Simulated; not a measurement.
AsPb$_{2}$

```xyz
12
Lattice="4.6185 0.0000 0.0000 0.0000 4.6185 0.0000 0.0000 0.0000 16.1266" Properties=species:S:1:pos:R:3 pbc="T T T"
Pb    0.0000    2.3092    0.0000
Pb    2.3092    0.0000    8.0633
Pb    2.3092    0.0000    0.0000
Pb    0.0000    2.3092    8.0633
Pb    0.0000    0.0000    5.1792
Pb    2.3092    2.3092   13.2425
Pb    2.3092    2.3092    2.8841
Pb    0.0000    0.0000   10.9474
As    0.0000    0.0000    2.2598
As    2.3092    2.3092   10.3231
As    2.3092    2.3092    5.8035
As    0.0000    0.0000   13.8668
```

Space group I4/mmm.

Computed with an electronic-structure code, DFT r2SCAN, scalar-relativistic, plane waves, PAW.

Question: What will maps of the valence pseudo-density and electron localisation function show?

Answer: As–Pb (2.92 Å): ρ is about 0.27 e/Å³ halfway; the ELF is about 0.40 at the midpoint.
As–Pb (3.23 Å): ρ is about 0.16 e/Å³ halfway; the ELF is about 0.25 at the midpoint.

Question: Does the calculation make it a metal, or give it a gap?

Answer: It is metallic or semimetallic at this level of theory: no gap opens.

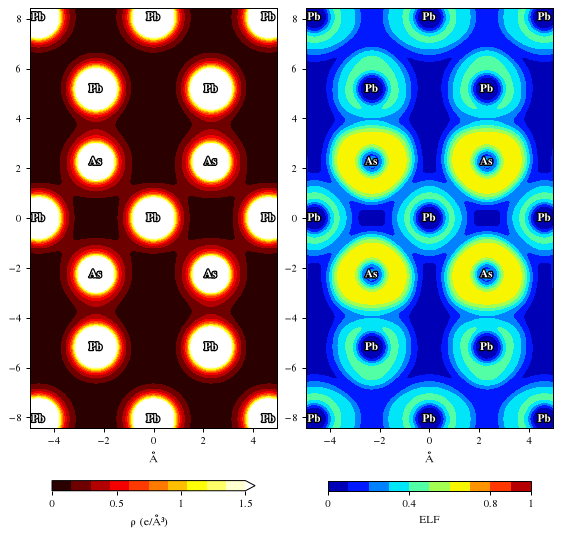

Computed valence pseudo-density and electron localisation function on the (100) plane of the conventional cell, in this order. 

Core electrons are frozen (PAW), and the valence fields are smoothed inside the atomic spheres.

Time and hardware: the r2SCAN cell relaxation behind this (6 atoms in its input) needed 24 min of wall time on one thread of Arm Neoverse V1, with a peak memory of 1.8 GiB. Command: `dft run input.yaml --threads 1 --pin off --max-ram 2560MiB --backend cpu --events-out ev --progress --plain --runs-dir out`. The host was shared with other jobs. The program was a development build.
